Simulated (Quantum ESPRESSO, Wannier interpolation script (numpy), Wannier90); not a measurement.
# SiRu: spin Hall conductivity from Wannier functions, part 2 of 3

Aim: the intrinsic spin Hall conductivity of SiRu and its change with filling.

Quantum ESPRESSO and Wannier90; PBE, plane waves, spinors with spin–orbit coupling; Wannier interpolation.

So far. Step 2 (The state with spin–orbit coupling): The run, held to time reversal, converged; its Fermi energy lies at 19.62 eV on this program's zero.

**7. Check of the interpolation**

Level of this step: PBE plane-wave DFT on spinors with spin-orbit coupling, PseudoDojo norm-conserving fully relativistic potentials; Wannier interpolation (Wannier90).

Before any sum the model is held against the path.

w.win reads:

```
(the same file with)
geninterp = true
```

The run is started by

```bash
> OMP_NUM_THREADS=1 postw90.x w > geninterp.out
```

What it wrote:

```text
[excerpt: banners, tables of k-points and intermediate centres left out]
                                    SYSTEM
                                    ------
                              Lattice Vectors (Ang)
                    a_1     2.916124   0.000000   0.000000
                    a_2     0.000000   2.916124   0.000000
                    a_3     0.000000   0.000000   2.916124
                   Unit Cell Volume:      24.79808  (Ang^3)
                        Reciprocal-Space Vectors (Ang^-1)
                    b_1     2.154636   0.000000   0.000000
                    b_2     0.000000   2.154636   0.000000
                    b_3     0.000000   0.000000   2.154636
 *----------------------------------------------------------------------------*
 |   Site       Fractional Coordinate          Cartesian Coordinate (Ang)     |
 +----------------------------------------------------------------------------+
 | si   1   0.50000   0.50000   0.50000   |    1.45806   1.45806   1.45806    |
 | ru   1   0.00000   0.00000   0.00000   |    0.00000   0.00000   0.00000    |
 *----------------------------------------------------------------------------*
 *-------------------------------- POSTW90 -----------------------------------*
 |  Number of Wannier Functions               :                26             |
 |  Number of electrons per state             :                 1             |
 |  Scissor shift applied to conduction bands :             0.000             |
 |  Number of valence bands                   :       not defined             |
 |  Fermi energy (eV)                         :             0.000             |
 |  Output verbosity (1=low, 5=high)          :                 1             |
 |  Timing Level (1=low, 5=high)              :                 1             |
[... cut ...]
 |  Global interpolation k-points defined     :                 F             |
 *----------------------------------------------------------------------------*
 *----------------------------------------------------------------------------*
 *------------------------Generic Band Interpolation--------------------------*
 |  Compute Properties at given k-points      :                 T             |
 |  Calculate band gradients                  :                 F             |
 |  Write data into a single file             :                 T             |
 *----------------------------------------------------------------------------*
 *---------------------------------- K-MESH ----------------------------------*
 +----------------------------------------------------------------------------+
 |                    Distance to Nearest-Neighbour Shells                    |
 |                    ------------------------------------                    |
 |          Shell             Distance (Ang^-1)          Multiplicity         |
 |          -----             -----------------          ------------         |
 +----------------------------------------------------------------------------+
 | The b-vectors are chosen automatically                                     |
 | The following shells are used:                       1                     |
 +----------------------------------------------------------------------------+
 |                        Shell   # Nearest-Neighbours                        |
 |                        -----   --------------------                        |
 |                          1               6                                 |
 +----------------------------------------------------------------------------+
 | Completeness relation is fully satisfied [Eq. (B1), PRB 56, 12847 (1997)]  |
 +----------------------------------------------------------------------------+
 |                  b_k Vectors (Ang^-1) and Weights (Ang^2)                  |
 |                  ----------------------------------------                  |
 |            No.         b_k(x)      b_k(y)      b_k(z)        w_b           |
 |            ---        --------------------------------     --------        |
 +----------------------------------------------------------------------------+
 |                           b_k Directions (Ang^-1)                          |
 |                           -----------------------                          |
 |            No.           x           y           z                         |
 |            ---        --------------------------------                     |
 +----------------------------------------------------------------------------+
 Reading restart information from file w.chk :
 written on   at 02:11:22 ... done
 *---------------------------------------------------------------------------*
 |                      Generic Band Interpolation routines                  |
 *---------------------------------------------------------------------------*
 |                                All done.                                  |
 *---------------------------------------------------------------------------*
 *===========================================================================*
 *===========================================================================*
 All done: postw90 exiting
```

Wannier model against the run's bands. Electronic bands along the path, in eV, zero at the Fermi level; # counts the bands kept:

```
point     #5     #6     #7     #8     #9    #10   #11   #12
    Γ  -0.86  -0.86  -0.86  -0.86  -0.65  -0.65  2.63  2.63
    X  -3.28  -3.28  -3.17  -3.17  -0.45  -0.45  1.34  1.34
    M  -3.99  -3.99  -2.44  -2.44  -2.33  -2.33  0.80  0.80
    Γ  -0.86  -0.86  -0.86  -0.86  -0.65  -0.65  2.63  2.63
    R  -3.00  -3.00   0.93   0.93   0.93   0.93  2.59  2.59
    X  -3.28  -3.28  -3.17  -3.17  -0.45  -0.45  1.34  1.34
```

The same for DFT:

```
point     #5     #6     #7     #8     #9    #10   #11   #12
    Γ  -0.86  -0.86  -0.86  -0.86  -0.65  -0.65  2.63  2.63
    X  -3.28  -3.28  -3.17  -3.17  -0.45  -0.45  1.30  1.30
    M  -4.03  -4.03  -2.44  -2.44  -2.33  -2.33  0.78  0.78
    Γ  -0.86  -0.86  -0.86  -0.86  -0.65  -0.65  2.63  2.63
    R  -3.05  -3.05   0.89   0.89   0.89   0.89  2.56  2.56
    X  -3.28  -3.28  -3.17  -3.17  -0.45  -0.45  1.30  1.30
```

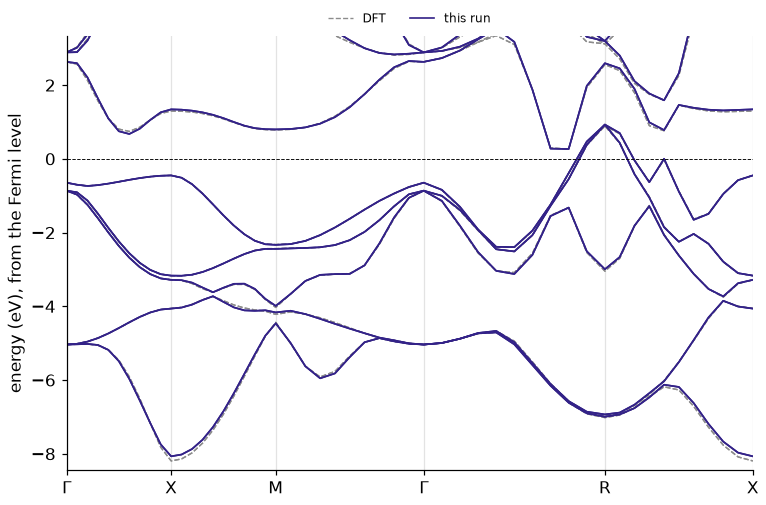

Electronic bands along the path; dashed: DFT.

Read from the output:

```
miss along the path near the Fermi energy, r.m.s.  : 0.0214 eV
miss along the path near the Fermi energy, largest : 0.0902 eV
```

**8. Sums over the zone**

The spin Berry curvature peaks sharply where spin–orbit coupling splits states near the Fermi energy, so the sum is repeated on finer meshes, and a temperature smooths the occupation step.

A script takes Wannier90's subspace and gauge as they are, with no iterations of its own, and reads the exact spin matrices. Pairs of states closer than 0.02 eV are damped in the spin and orbital sums (the key broadening serves the optics alone). Meshes are rounded to multiples of the Wannier mesh, and the results are averaged over the point group, which imposes its zeros and equalities. 

berry.in reads:

```
seed = w
model = wannier90
reduce_mesh = true
fermi_energy = 19.61757
temperature = 300
threads = 4
electrons = 12
meshes = 35 35 35  70 70 70  110 110 110
outer_window = 6.35 55.92
frozen_window = 6.35 22.62
broadening = 0.1
```

The run is started by

```bash
> python berry.py berry.in
```

What it wrote:

```text
Wannier interpolation of Berry-phase quantities

 bands 54, functions 26, k-points 125 (5 5 5), neighbours 6
 states in the outer window: 48 to 52; frozen: 12 to 18
 subspace: Omega_I = 21.7980 A^2 [...]; least singular value of the projections 1.61e-01; [...]; share on the trial orbitals 0.9804
 total spread 37.0124 A^2
   n      centre (A)                     spread (A^2)
   1    1.4581    1.4581    1.4581     1.2396
   2    1.4581    1.4581    1.4581     1.2396
   3    1.4581    1.4581    1.4581     1.2762
   4    1.4581    1.4581    1.4581     1.2762
   5    1.4581    1.4581    1.4581     1.2762
   6    1.4581    1.4581    1.4581     1.2762
[...]
sums are averaged over 96 operations of the point group (48 with time reversal)
 Fermi level of the model for 12 electrons at 300 K: 19.8613 eV (+244 meV from the typed one)
 model ready after 4 s

 anomalous Hall conductivity at the Fermi level (S/cm)
   mesh            T = 0: yz          zx          xy    |  T: yz          zx          xy       seconds   points summed
   35   35   35          0.0         0.0         0.0  |         0.0         0.0         0.0      12.5     42875
   70   70   70          0.0         0.0         0.0  |         0.0         0.0         0.0       4.5     15000
  110  110  110          0.0         0.0         0.0  |         0.0         0.0         0.0      13.2     45500
 mesh 35 35 35: spin Hall z:xy x:yz y:zx     318.2     318.2     318.2; orbital    1683.8    1683.8    1683.8; Nernst   0.000   0.000   0.000
 mesh 70 70 70: spin Hall z:xy x:yz y:zx     333.5     333.5     333.5; orbital    1675.0    1675.0    1675.0; Nernst   0.000   0.000   0.000
 mesh 110 110 110: spin Hall z:xy x:yz y:zx     340.4     340.4     340.4; orbital    1679.4    1679.4    1679.4; Nernst   0.000   0.000   0.000
 largest part removed by the averaging on the shifted mesh 35 35 35 (noise of model and mesh): ahc 0, shc 42, ohc 23

 at the Fermi level, T = 300 K: states below 12.000, density of states 0.245 /eV a cell
[...]
plasma energies xx yy zz (eV):    5.562    5.562    5.562
[...]
spin Hall conductivity ((hbar/e) S/cm); rows current, columns field
   x         0.0        0.0        0.0
             0.0        0.0      340.4
             0.0     -340.4        0.0
   y         0.0        0.0     -340.4
             0.0        0.0        0.0
           340.4        0.0        0.0
   z         0.0      340.4        0.0
          -340.4        0.0        0.0
             0.0        0.0        0.0
 orbital (atom-centred) Hall conductivity ((hbar/e) S/cm); rows current, columns field
   x         0.0        0.0        0.0
             0.0        0.0     1679.4
             0.0    -1679.4        0.0
   y         0.0        0.0    -1679.4
             0.0        0.0        0.0
          1679.4        0.0        0.0
   z         0.0     1679.4        0.0
         -1679.4        0.0        0.0
             0.0        0.0        0.0
[...]
done after 34 s
```

The job ended after 34 s (4 threads; peak memory 0.38 GiB).

Counting electrons on the dense mesh moves the Fermi energy by +244 meV from the typed one; the mesh and smearing of the self-consistent run and the miss of the model all enter. All sums of the script use the moved value.

The model follows the run's bands within 1.5 eV of the Fermi energy to 21 meV r.m.s. and 90 meV at worst, inside the 50 and 400 meV that were set as limits.

On the meshes from coarse to fine the spin Hall component z:xy at 300 K reads 318, 334 and 340 (hbar/e) S/cm. The last step changes it by about 2 %, so at the Fermi energy the sum has settled for this model.

T = 300 K, mesh [110, 110, 110]. The spin Hall conductivity, z:xy = x:yz = y:zx by shift of the Fermi energy, zero at the neutral filling:

```
shift of the Fermi energy (eV)  spin Hall conductivity, z:xy = x:yz = y:zx ((hbar/e) S/cm)
                          -1.4                                                         192
                          -1.2                                                         105
                          -1.0                                                        58.7
                          -0.8                                                        99.8
                          -0.6                                                         115
                          -0.4                                                         163
                          -0.2                                                         346
                           0.0                                                         340
                           0.2                                                        21.9
                           0.4                                                         8.7
                           0.6                                                        53.6
                           0.8                                                        65.6
                           1.0                                                        79.9
                           1.2                                                         264
                           1.4                                                         139
```

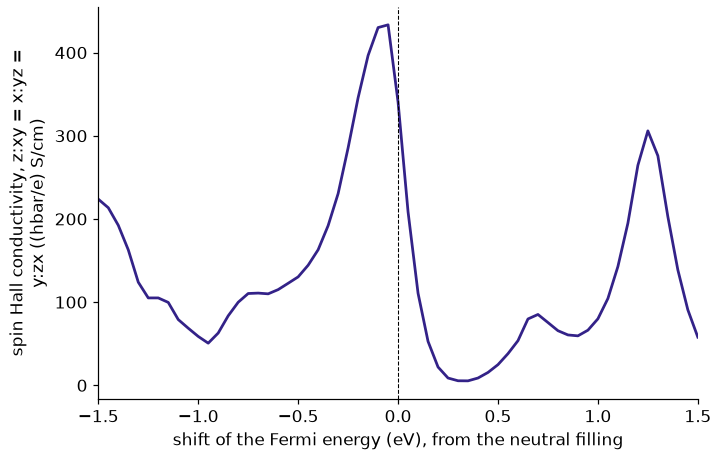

Spin Hall conductivity, z:xy = x:yz = y:zx against shift of the Fermi energy.

Lorentzian half width 0.1 eV; sound only where both levels lie in the frozen window. The interband conductivity, Re xx = Re yy = Re zz by photon energy:

```
photon energy (eV)  interband conductivity, Re xx = Re yy = Re zz (S/cm)
             0.000                                                  3873
             0.500                                                  2075
             1.000                                                  1654
             1.500                                                  2415
             2.000                                                  3404
             2.500                                                  4728
             3.000                                                  8183
             3.500                                                  7587
             4.000                                                  5842
             4.500                                                  5955
             5.000                                                  4515
             5.500                                                  4759
             6.000                                                  4869
```

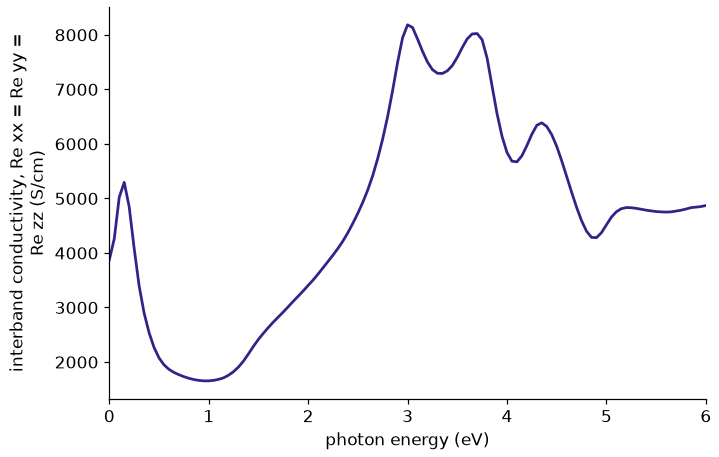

Interband conductivity, Re xx = Re yy = Re zz, plotted against photon energy.

(Continued in part 3 of 3.)

[Logs and program files are shortened in this print: banners, set-up blocks, solver, clock and traceback lines can be left out without a mark of their own.]

[Logs are printed without paths, hosts, clocks, repeated set-up lines and the standing remarks that a program may print on its own settings, such as how far it seeks lower states.]

[Hosts, paths, dates, database ids (printed as entryN), source tags and the programs' standing remarks are cut or masked in the printed files.]

[Where a cell is said to come from a database of computed structures, the database is the Materials Project.]

[Lattice constants of own cells that a recipe calls measured were typed without a cited source.]

[This study's Quantum ESPRESSO runs used version 7.5.]
